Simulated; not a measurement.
**Run report: C₂FNa, single-point calculation**

- system: C₂FNa
- method: RKS r2SCAN-D4/def2-TZVPP

The geometry comes from this level: PBE0-D4/def2-TZVP.

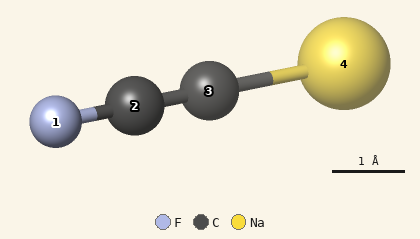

*The structure as given in the input (ball-and-stick view, seen at a tilt; atoms are numbered from 1 in the order of the input). Sticks mark near contacts.*

Bond lengths as drawn: C–C 1.22 Å, C–F 1.29 Å and C–Na 2.20 Å.

## Input
```yaml
crystal:
  periodic: [false, false, false]
  atoms:
    - {symbol: F, position_ang: [1.095793, 1.816046, 0.094610]}
    - {symbol: C, position_ang: [0.423594, 0.715619, 0.032317]}
    - {symbol: C, position_ang: [-0.212269, -0.325258, -0.026657]}
    - {symbol: Na, position_ang: [-1.357193, -2.201588, -0.132089]}
basis:
  gaussian: {orbitals: def2-TZVPP}
hamiltonian: {xc: r2scan, dispersion: d4}
```

Launch command:
```bash
dft run in.yaml --threads 2 --pin off --events-out ev --progress --plain --max-ram 4352MiB
```

## Log
```
Functional definition: r2SCAN
  name "r2SCAN"
  cite "Furness, Kaplan, Ning, Perdew & Sun, J. Phys. Chem. Lett. 11, 8208 (2020) doi:10.1021/acs.jpclett.0c02405"
  cite "Furness, Kaplan, Ning, Perdew & Sun, J. Phys. Chem. Lett. 11, 9248 (2020) doi:10.1021/acs.jpclett.0c03077"
  parent r2scan
  parameter k0 = 0.174
  parameter k1 = 0.065
  parameter a1 = 4.9479
  exchange = r2scan_x(k0 = k0, k1 = k1, a1 = a1)
  correlation = r2scan_c
793 factors; their error is unknown
mean field evaluation 1: about -9193.5699 eV, gradient 6.2e1 eV
mean field evaluation 2: about -9147.2400 eV, gradient 1.1e2 eV
mean field evaluation 4: about -9202.1811 eV, gradient 1.7e1 eV
mean field evaluation 8: about -9202.8943 eV, gradient 5.5e-2 eV
mean field evaluation 16: about -9202.8871 eV, gradient 1.3e-5 eV
mean field -9202.88711810 eV, -338.1998636492 hartree, gradient 1.3e-5 eV, S^2 0.000000; 0 other end points of the search recorded, 0 dependent functions left out
reference -9202.88713749 eV, -338.1998643619 hartree; 16, 16 occupied and 109, 109 virtual orbitals, 793 factors
Total energy: -9202.89948262 eV, -338.2003180369 hartree
```

## Summary

| quantity | value |
| --- | --- |
| outcome | converged |
| total energy | −9202.8995 eV |
| mean-field energy | −9202.8871 eV |
| dispersion energy | −0.0123 eV |
| SCF solution under orbital rotations | stable |
| hardware | 2 threads of Arm Neoverse V1, 23 GiB of memory available, shared host |
| wall time | 2.3 s (CPU time 4.2 s) |
| peak memory | 0.15 GiB |
